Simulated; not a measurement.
# Capture of a hole: H_i in SrAl₂S₄

An H interstitial, placed behind an S atom, on its antibonding side (H_i) in SrAl₂S₄ (Cccm), in a supercell of 56 atoms. It takes up a hole and goes from charge 0 to +1, without light: the energy goes into the lattice (PBEsol curves).

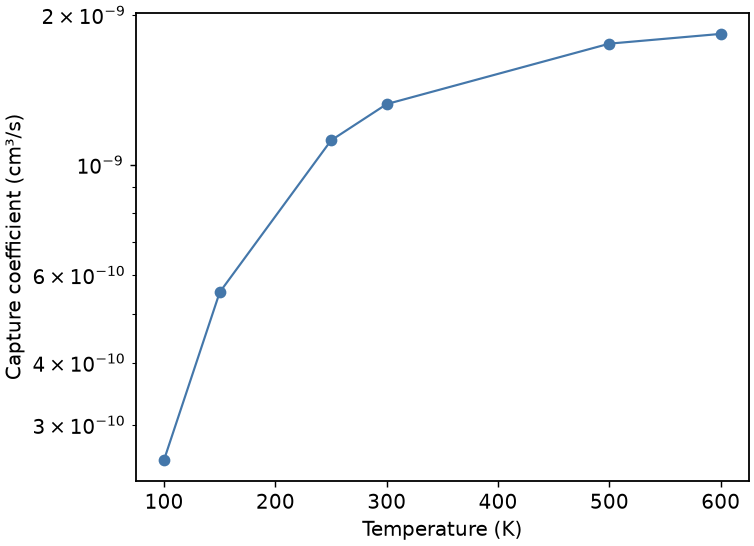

At 300 K the coefficient is 1.3 × 10⁻⁹ cm³/s. With 1 × 10¹⁷ such defects per cm³ a free hole would last about 7.6 × 10⁻⁹ s if nothing else caught it; capture with light isn't counted. From 100 to 600 K it changes by a factor of 7.2, upwards, as is usual for capture by vibrations. Only one effective coordinate of the defect is counted, no long-range polar vibration of the host. In PBEsol each capture sets 2.44 eV free, which goes into vibrations; as the gap is too small there, the true figure may well be larger. Such rates depend exponentially on the curves, so errors of a power of ten or more are common, and a semilocal functional misplaces the level. Whether SrAl₂S₄ takes this structure at room conditions isn't tested here.

Unless a measurement is named, the values are calculated.

Wall times in the study that this comes from, which may hold more runs than are used here, all on 4 threads of Arm Neoverse V1, shared host:

| run | level | formula | atoms | charge | k-mesh | cutoff | runs | wall time |
| --- | --- | --- | --- | --- | --- | --- | --- | --- |
| relaxation of atoms | PBEsol, spin-polarised | Sr8Al16HS32 | 57 | 0 | 1×1×1 | 420 eV | 1 | 4.9 min |
| relaxation of atoms | PBEsol | Sr8Al16HS32 | 57 | +1 | 1×1×1 | 420 eV | 1 | 2.4 min |
| relaxation of atoms | PBEsol | SrAl2S4 | 28 | 0 | 1×1×2 | 420 eV | 1 | 7.7 s |
| SCF and fields at the nuclei, from a saved state | PBEsol, spin-polarised | Sr8Al16HS32 | 57 | 0 | 1×1×1 | 420 eV | 1 | 18 s |
| SCF, from a saved state | PBEsol | Sr8Al16HS32 | 57 | +1 | 1×1×1 | 420 eV | 6 | 5.8 to 12 s each |
| SCF, from a saved state | PBEsol, spin-polarised | Sr8Al16HS32 | 57 | 0 | 1×1×1 | 420 eV | 6 | 10 to 29 s each |
| SCF | PBEsol | SrAl2S4 | 28 | 0 | 1×1×2 | 420 eV | 1 | 5.9 s |
| SCF and bands | PBEsol | SrAl2S4 | 14 | 0 | 6×6×3 | 420 eV | 2 | 40 to 51 s each |
| phonons of some atoms, from a saved state | PBEsol, spin-polarised | Sr8Al16HS32 | 57 | 0 | 1×1×1 | 420 eV | 1 | 6.8 min |
| phonons of some atoms, from a saved state | PBEsol | Sr8Al16HS32 | 57 | +1 | 1×1×1 | 420 eV | 1 | 4.5 min |
| SCF | PBEsol, spin-polarised | Sr8Al16HS32 | 57 | 0 | 1×1×1 | 820 eV | 1 | 1.7 min |
| SCF, from a saved state | PBEsol, spin-polarised | Sr8Al16HS32 | 57 | 0 | 1×1×1 | 820 eV | 4 | 81 to 87 s each |
| SCF and states at listed k-points, from a saved state | PBEsol | SrAl2S4 | 14 | 0 | 6×6×3 | 420 eV | 1 | 6.8 s |
| capture-carriers (post-processing) | PBEsol | Sr8Al16HS32 | 57 | +1 | – | – | 1 | 0.39 s |

Each time is that of one step. Some steps read the files of earlier runs, which need not all be listed here.
